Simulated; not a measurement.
## Geometry relaxation, with input and output: SiH₄SO₂

SiH₄SO₂, SMILES [SiH4].O=S=O, computed with RKS PBE0-D4/def2-TZVP.

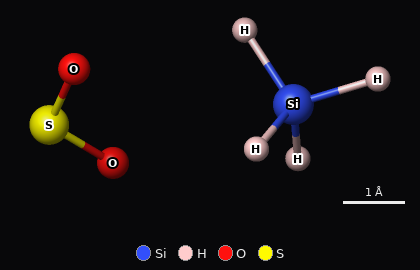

Fig. 1: The structure as given in the input (ball-and-stick view, seen at a tilt).

Input file
```yaml
crystal:
  periodic: [false, false, false]
  atoms:
    - {symbol: Si, position_ang: [-0.131990, 0.008326, -1.318390]}
    - {symbol: H, position_ang: [-1.019159, 0.905080, -0.504727]}
    - {symbol: H, position_ang: [-0.664814, -1.395084, -1.307722]}
    - {symbol: H, position_ang: [1.269011, 0.036087, -0.780159]}
    - {symbol: H, position_ang: [-0.113024, 0.508410, -2.738701]}
    - {symbol: O, position_ang: [-0.190081, -1.150307, 1.718412]}
    - {symbol: S, position_ang: [0.230033, -0.128141, 2.710155]}
    - {symbol: O, position_ang: [0.620123, 1.215529, 2.221331]}
basis:
  gaussian: {orbitals: def2-TZVP}
hamiltonian: {xc: pbe0, dispersion: d4}
relax: {f_tol: 0.005, max_steps: 200}
```

Run on 4 threads of Arm Neoverse V1, 23 GiB of memory available, shared host.

Command:
```bash
dft run in.yaml --threads 4 --pin off --events-out ev --progress --plain --max-ram 9574MiB
```

Log
```
Functional definition: PBE0
  name "PBE0"
  cite "Adamo & Barone, J. Chem. Phys. 110, 6158 (1999) doi:10.1063/1.478522"
  cite "Perdew, Burke & Ernzerhof, Phys. Rev. Lett. 77, 3865 (1996) doi:10.1103/PhysRevLett.77.3865"
  parent pbe
  parameter a = 0.25
  parameter kappa = 0.804
  parameter beta = 0.06672455060314922
  exchange = (1 - a)*pbe_x(kappa = kappa, mu = beta*pi^2/3) + a*exact_x
  correlation = pbe_c(beta = beta)
1017 factors; their error is unknown
mean field evaluation 1: about -22854.1833 eV, gradient 6.7e1 eV
mean field evaluation 2: about -22827.9730 eV, gradient 1.4e2 eV
mean field evaluation 4: about -22861.8688 eV, gradient 2.8e0 eV
mean field evaluation 8: about -22861.9544 eV, gradient 1.8e-1 eV
mean field -22861.95439287 eV, -840.1613275487 hartree, gradient 5.1e-5 eV, S^2 0.000000; 0 other end points of the search recorded, 0 dependent functions left out
the calculation of the forces begins
reference -22861.95442366 eV, -840.1613286802 hartree; 25, 25 occupied and 135, 135 virtual orbitals, 1017 factors
relax step   1: F+E_penalty+E_count = -22862.07498441 eV  Δ(F+E_penalty+E_count) = +0.000e0 eV  max|allowed force component| = 2.935e0 eV/Å  Δτ_max = 0.0000 Å  (27 SCF iters, accepted)
these checks for a lower state are left out or cut short: starts, cluster_reference, orbital_swaps, neighbouring_geometries, increment
1017 factors; their error is unknown
mean field evaluation 16: about -22861.9902 eV, gradient 3.6e0 eV
mean field -22862.09527845 eV, -840.1665049982 hartree, gradient 1.3e-5 eV, S^2 0.000000; 0 other end points of the search recorded, 0 dependent functions left out
[... from here on the field's lines of each further geometry are left out, up to the last ...]
relax step   2: F+E_penalty+E_count = -22862.20724172 eV  Δ(F+E_penalty+E_count) = -1.323e-1 eV  max|allowed force component| = 1.773e0 eV/Å  Δτ_max = 0.1691 Å  (34 SCF iters, accepted)
relax step   3: F+E_penalty+E_count = -22862.17317108 eV  Δ(F+E_penalty+E_count) = +3.407e-2 eV  max|allowed force component| = 2.413e0 eV/Å  Δτ_max = 0.1952 Å  (37 SCF iters, rejected (line search))
relax step   4: F+E_penalty+E_count = -22862.25042893 eV  Δ(F+E_penalty+E_count) = -4.319e-2 eV  max|allowed force component| = 8.199e-1 eV/Å  Δτ_max = 0.0976 Å  (32 SCF iters, accepted)
relax step   5: F+E_penalty+E_count = -22862.25684911 eV  Δ(F+E_penalty+E_count) = -6.420e-3 eV  max|allowed force component| = 2.979e-1 eV/Å  Δτ_max = 0.0434 Å  (34 SCF iters, accepted)
relax step   6: F+E_penalty+E_count = -22862.25817759 eV  Δ(F+E_penalty+E_count) = -1.328e-3 eV  max|allowed force component| = 1.363e-1 eV/Å  Δτ_max = 0.0433 Å  (31 SCF iters, accepted)
relax step   7: F+E_penalty+E_count = -22862.25874283 eV  Δ(F+E_penalty+E_count) = -5.652e-4 eV  max|allowed force component| = 3.131e-2 eV/Å  Δτ_max = 0.0235 Å  (32 SCF iters, accepted)
relax step   8: F+E_penalty+E_count = -22862.25879279 eV  Δ(F+E_penalty+E_count) = -4.996e-5 eV  max|allowed force component| = 1.226e-2 eV/Å  Δτ_max = 0.0092 Å  (33 SCF iters, accepted)
relax step   9: F+E_penalty+E_count = -22862.25883760 eV  Δ(F+E_penalty+E_count) = -4.481e-5 eV  max|allowed force component| = 1.115e-3 eV/Å  Δτ_max = 0.0113 Å  (33 SCF iters, accepted)
relax step  10: F+E_penalty+E_count = -22862.25886346 eV  Δ(F+E_penalty+E_count) = -2.585e-5 eV  max|allowed force component| = 1.584e-2 eV/Å  Δτ_max = 0.0214 Å  (33 SCF iters, accepted)
relax step  11: F+E_penalty+E_count = -22862.25887145 eV  Δ(F+E_penalty+E_count) = -7.990e-6 eV  max|allowed force component| = 1.167e-2 eV/Å  Δτ_max = 0.0056 Å  (33 SCF iters, accepted)
relax step  12: F+E_penalty+E_count = -22862.25887843 eV  Δ(F+E_penalty+E_count) = -6.985e-6 eV  max|allowed force component| = 1.186e-2 eV/Å  Δτ_max = 0.0068 Å  (33 SCF iters, accepted)
relax step  13: F+E_penalty+E_count = -22862.25888302 eV  Δ(F+E_penalty+E_count) = -4.588e-6 eV  max|allowed force component| = 5.974e-3 eV/Å  Δτ_max = 0.0056 Å  (33 SCF iters, accepted)
the calculation of the forces begins
reference -22862.14362935 eV, -840.1682818612 hartree; 25, 25 occupied and 135, 135 virtual orbitals, 1017 factors
relax step  14: F+E_penalty+E_count = -22862.25888522 eV  Δ(F+E_penalty+E_count) = -2.197e-6 eV  max|allowed force component| = 2.490e-3 eV/Å  Δτ_max = 0.0044 Å  (32 SCF iters, accepted)
```

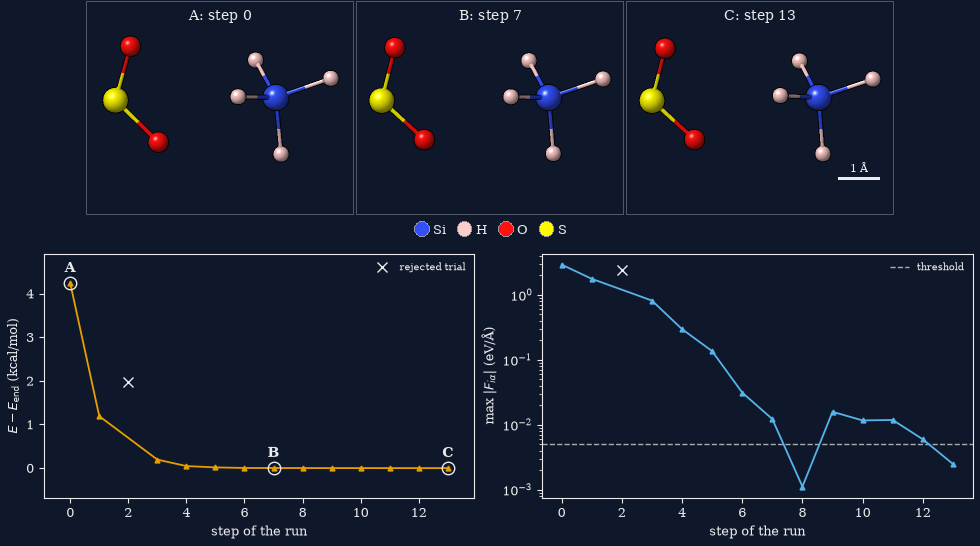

Fig. 2: Frames of the relaxation (ball-and-stick view, seen at a tilt) above the curves, on which the letters mark them (the first geometry is step 0 here and step 1 in the log).

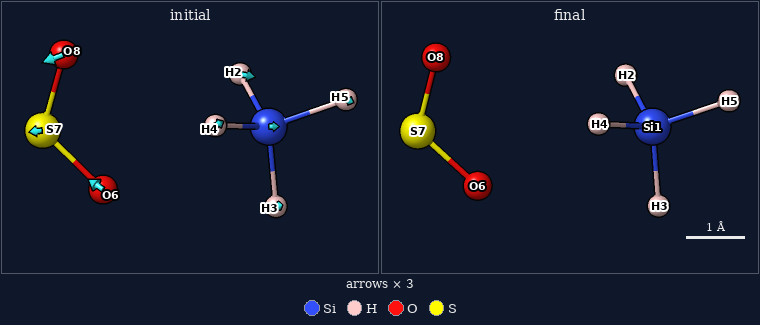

Fig. 3: Before (left) and after (right) the relaxation, at one scale (ball-and-stick view, seen at a tilt). The teal arrows give the displacements, magnified 3 times. The energy falls by 4.24 kcal/mol in 13 geometry steps. The largest force component goes from 2.9 to 0.0025 eV/Å. The line search rejected the trial step at point 2 (counted from 0) and went back. The largest move after the best rigid fit is that of O8, 0.14 Å. Largest moves by element: O 0.14 Å, H 0.10 Å, S 0.09 Å, Si 0.07 Å. Among the contacts that change: O6–S7 1.485 → 1.432 Å, Si1–H5 1.506 → 1.487 Å, Si1–H2 1.501 → 1.484 Å. (Atoms are counted from 1 in the order of the input.)

```
1017 factors; their error is unknown
mean field -22862.14359816 eV, -840.1682807150 hartree, gradient 2.5e-5 eV, S^2 0.000000; 1 other end points of the search recorded, 0 dependent functions left out
the calculation of the forces begins
reference -22862.14362935 eV, -840.1682818612 hartree; 25, 25 occupied and 135, 135 virtual orbitals, 1017 factors
Total energy: -22862.25891640 eV, -840.1725185822 hartree
Atom 0 at    -0.142974     0.010465    -1.386288 Å, force     0.000451     0.000038    -0.000267 eV/Å
Atom 1 at    -1.045407     0.885499    -0.597974 Å, force     0.000085    -0.000174    -0.000125 eV/Å
Atom 2 at    -0.644064    -1.385829    -1.361231 Å, force    -0.000134     0.000248    -0.000102 eV/Å
Atom 3 at     1.229610     0.064016    -0.824822 Å, force    -0.000489     0.000085     0.000088 eV/Å
Atom 4 at    -0.109499     0.489862    -2.793277 Å, force    -0.000016    -0.000204     0.000417 eV/Å
Atom 5 at    -0.205194    -1.086835     1.823340 Å, force     0.000451     0.001186     0.000402 eV/Å
Atom 6 at     0.261901    -0.139982     2.790784 Å, force    -0.000595    -0.002490     0.000625 eV/Å
Atom 7 at     0.655725     1.162703     2.349666 Å, force     0.000247     0.001311    -0.001038 eV/Å
Dipole moment:     0.020331    -0.092598     0.404759 e Å
```

Trajectory as extended XYZ (Å, eV, eV/Å), 14 frames, from step=1 to step=14
```
8
Properties=species:S:1:pos:R:3:forces:R:3 step=1 energy=-22862.07498
Si   -0.1320    0.0083   -1.3184   -0.0090   0.0161  -0.0909
H    -1.0192    0.9051   -0.5047    0.1881  -0.1964  -0.1651
H    -0.6648   -1.3951   -1.3077    0.1166   0.2982   0.0053
H     1.2690    0.0361   -0.7802   -0.2986  -0.0110  -0.1033
H    -0.1130    0.5084   -2.7387   -0.0033  -0.1056   0.3028
O    -0.1901   -1.1503    1.7184    0.8762   2.1448   2.0235
S     0.2300   -0.1281    2.7102   -0.0633   0.6271  -2.9347
O     0.6201    1.2155    2.2213   -0.8067  -2.7731   0.9624
8
Properties=species:S:1:pos:R:3:forces:R:3 step=2 energy=-22862.20724
Si   -0.1422    0.0107   -1.4170    0.0113   0.0182  -0.0048
H    -1.0205    0.8938   -0.6039    0.0372  -0.0433  -0.0310
H    -0.6672   -1.3807   -1.3994    0.0218   0.0584   0.0010
H     1.2426    0.0365   -0.8744   -0.0651  -0.0040  -0.0202
H    -0.1220    0.5084   -2.8226   -0.0039  -0.0324   0.0753
O    -0.1634   -1.1349    1.8847    0.4852   1.2322   1.1774
S     0.2365   -0.1242    2.8598   -0.0150   0.3236  -1.7727
O     0.6363    1.1905    2.3729   -0.4715  -1.5527   0.5750
8
Properties=species:S:1:pos:R:3:forces:R:3 step=3 energy=-22862.17317 accepted=F
Si   -0.1349    0.0050   -1.4121   -0.0843   0.0158   0.0461
H    -1.0075    0.8803   -0.6015   -0.0482   0.0652   0.0364
H    -0.6587   -1.3769   -1.3925   -0.0271  -0.1106  -0.0044
H     1.2391    0.0257   -0.8679    0.1262   0.0020   0.0440
H    -0.1144    0.4959   -2.8087    0.0241   0.0332  -0.1075
O    -0.2715   -1.0460    1.8576    0.9110   0.5989   1.4954
S     0.4170   -0.1876    2.8209   -1.0531   0.7317  -2.4128
O     0.5311    1.2036    2.4043    0.1515  -1.3362   0.9029
8
Properties=species:S:1:pos:R:3:forces:R:3 step=4 energy=-22862.25043
Si   -0.1388    0.0125   -1.3674    0.0276  -0.0088  -0.0103
H    -1.0141    0.8958   -0.5560    0.0045  -0.0160  -0.0183
H    -0.6644   -1.3766   -1.3538    0.0036   0.0278   0.0036
H     1.2428    0.0339   -0.8217   -0.0311   0.0004  -0.0173
H    -0.1131    0.5067   -2.7713   -0.0051  -0.0052   0.0313
O    -0.1593   -1.1251    1.8161    0.1547   0.3816   0.5025
S     0.2302   -0.1217    2.7756    0.0041   0.1798  -0.8199
O     0.6168    1.1743    2.2787   -0.1582  -0.5597   0.3284
8
Properties=species:S:1:pos:R:3:forces:R:3 step=5 energy=-22862.25685
Si   -0.1384    0.0099   -1.3835   -0.0081   0.0080  -0.0013
H    -1.0166    0.8919   -0.5764    0.0006   0.0015   0.0038
H    -0.6664   -1.3766   -1.3682    0.0039  -0.0027  -0.0018
H     1.2414    0.0316   -0.8380   -0.0007  -0.0012   0.0035
H    -0.1124    0.5065   -2.7846    0.0021  -0.0060  -0.0043
O    -0.1751   -1.1044    1.8377    0.0120  -0.0346   0.1478
S     0.2669   -0.1336    2.7954   -0.0255   0.0623  -0.2979
O     0.6007    1.1746    2.3178    0.0156  -0.0273   0.1503
8
Properties=species:S:1:pos:R:3:forces:R:3 step=6 energy=-22862.25818
Si   -0.1399    0.0055   -1.3796   -0.0028   0.0111  -0.0019
H    -1.0190    0.8892   -0.5753    0.0027   0.0025   0.0037
H    -0.6661   -1.3813   -1.3601    0.0004  -0.0053  -0.0060
H     1.2403    0.0292   -0.8350   -0.0018   0.0025   0.0037
H    -0.1136    0.4993   -2.7817    0.0003  -0.0078  -0.0053
O    -0.1731   -1.0847    1.7993   -0.0012  -0.0377   0.0688
S     0.2639   -0.1388    2.7824   -0.0095   0.0364  -0.1363
O     0.6077    1.1815    2.3502    0.0120  -0.0017   0.0731
8
Properties=species:S:1:pos:R:3:forces:R:3 step=7 energy=-22862.25874
Si   -0.1415    0.0063   -1.3890    0.0009   0.0039  -0.0046
H    -1.0198    0.8917   -0.5853   -0.0010  -0.0016  -0.0033
H    -0.6657   -1.3815   -1.3690   -0.0005  -0.0016   0.0050
H     1.2380    0.0330   -0.8424   -0.0014  -0.0002   0.0003
H    -0.1149    0.4932   -2.7937    0.0013   0.0019   0.0033
O    -0.1754   -1.0846    1.8122    0.0032  -0.0001   0.0181
S     0.2687   -0.1412    2.7940   -0.0024   0.0094  -0.0313
O     0.6108    1.1830    2.3734   -0.0001  -0.0116   0.0124
8
Properties=species:S:1:pos:R:3:forces:R:3 step=8 energy=-22862.25879
Si   -0.1416    0.0075   -1.3903    0.0001   0.0021   0.0029
H    -1.0224    0.8926   -0.5891    0.0005   0.0018   0.0016
H    -0.6650   -1.3806   -1.3661    0.0004  -0.0004  -0.0039
H     1.2373    0.0354   -0.8422   -0.0011   0.0023   0.0015
H    -0.1137    0.4948   -2.7947   -0.0002  -0.0047  -0.0003
O    -0.1734   -1.0904    1.8191   -0.0037  -0.0086  -0.0062
S     0.2641   -0.1392    2.7958   -0.0004  -0.0049   0.0087
O     0.6149    1.1798    2.3677    0.0045   0.0123  -0.0043
8
Properties=species:S:1:pos:R:3:forces:R:3 step=9 energy=-22862.25884
Si   -0.1418    0.0088   -1.3885   -0.0004   0.0001   0.0009
H    -1.0263    0.8931   -0.5904    0.0002  -0.0002  -0.0001
H    -0.6614   -1.3807   -1.3641    0.0001  -0.0002   0.0001
H     1.2358    0.0418   -0.8376   -0.0003   0.0011   0.0009
H    -0.1128    0.4925   -2.7940    0.0003  -0.0002  -0.0008
O    -0.1777   -1.0927    1.8205   -0.0005  -0.0002   0.0000
S     0.2618   -0.1389    2.7940    0.0001   0.0005  -0.0004
O     0.6225    1.1759    2.3603    0.0006  -0.0009  -0.0006
8
Properties=species:S:1:pos:R:3:forces:R:3 step=10 energy=-22862.25886
Si   -0.1421    0.0105   -1.3858    0.0000  -0.0006   0.0031
H    -1.0340    0.8922   -0.5927   -0.0011  -0.0013  -0.0020
H    -0.6542   -1.3818   -1.3596    0.0005   0.0002   0.0015
H     1.2330    0.0537   -0.8299    0.0009  -0.0012  -0.0011
H    -0.1112    0.4899   -2.7927   -0.0001   0.0026  -0.0020
O    -0.1860   -1.0950    1.8217   -0.0022  -0.0024  -0.0041
S     0.2561   -0.1378    2.7906    0.0058   0.0158   0.0008
O     0.6386    1.1682    2.3485   -0.0037  -0.0132   0.0037
8
Properties=species:S:1:pos:R:3:forces:R:3 step=11 energy=-22862.25887
Si   -0.1419    0.0107   -1.3854   -0.0030  -0.0009  -0.0008
H    -1.0363    0.8909   -0.5935    0.0016  -0.0015  -0.0003
H    -0.6515   -1.3825   -1.3594    0.0005   0.0000   0.0014
H     1.2332    0.0558   -0.8295   -0.0001   0.0004   0.0006
H    -0.1115    0.4900   -2.7924    0.0009   0.0017  -0.0014
O    -0.1913   -1.0935    1.8224    0.0010   0.0032   0.0035
S     0.2580   -0.1385    2.7903    0.0021   0.0087  -0.0077
O     0.6414    1.1670    2.3476   -0.0030  -0.0117   0.0047
8
Properties=species:S:1:pos:R:3:forces:R:3 step=12 energy=-22862.25888
Si   -0.1422    0.0105   -1.3858   -0.0009   0.0007   0.0009
H    -1.0390    0.8887   -0.5944    0.0009  -0.0013  -0.0011
H    -0.6483   -1.3840   -1.3595   -0.0001   0.0005  -0.0005
H     1.2323    0.0589   -0.8286    0.0000   0.0003   0.0004
H    -0.1113    0.4903   -2.7927   -0.0001  -0.0004   0.0000
O    -0.1976   -1.0908    1.8228    0.0041   0.0086   0.0095
S     0.2599   -0.1392    2.7904   -0.0026  -0.0032  -0.0119
O     0.6463    1.1655    2.3482   -0.0012  -0.0053   0.0027
8
Properties=species:S:1:pos:R:3:forces:R:3 step=13 energy=-22862.25888
Si   -0.1425    0.0106   -1.3861   -0.0007   0.0005   0.0002
H    -1.0423    0.8869   -0.5963    0.0007  -0.0006  -0.0005
H    -0.6457   -1.3849   -1.3602    0.0002   0.0004  -0.0004
H     1.2311    0.0620   -0.8269   -0.0006   0.0001   0.0001
H    -0.1107    0.4901   -2.7931    0.0002  -0.0005   0.0006
O    -0.2021   -1.0889    1.8234    0.0027   0.0056   0.0056
S     0.2606   -0.1395    2.7907   -0.0023  -0.0047  -0.0060
O     0.6516    1.1637    2.3487   -0.0001  -0.0008   0.0004
8
Properties=species:S:1:pos:R:3:forces:R:3 step=14 energy=-22862.25888
Si   -0.1430    0.0105   -1.3863    0.0005   0.0000  -0.0003
H    -1.0454    0.8855   -0.5980    0.0001  -0.0002  -0.0001
H    -0.6441   -1.3858   -1.3612   -0.0001   0.0002  -0.0001
H     1.2296    0.0640   -0.8248   -0.0005   0.0001   0.0001
H    -0.1095    0.4899   -2.7933    0.0000  -0.0002   0.0004
O    -0.2052   -1.0868    1.8233    0.0005   0.0012   0.0004
S     0.2619   -0.1400    2.7908   -0.0006  -0.0025   0.0006
O     0.6557    1.1627    2.3497    0.0002   0.0013  -0.0010
```

Summary

- outcome: converged
- total energy: −22862.2589 eV
- mean-field energy: −22862.1436 eV
- dispersion energy: −0.1153 eV
- SCF solution under orbital rotations: stable
- largest force (length of the vector) at the end: 0.003 eV/Å
- dipole moment: 2.00 D
- wall time: 26 s (CPU time 96 s)
- peak memory: 0.34 GiB
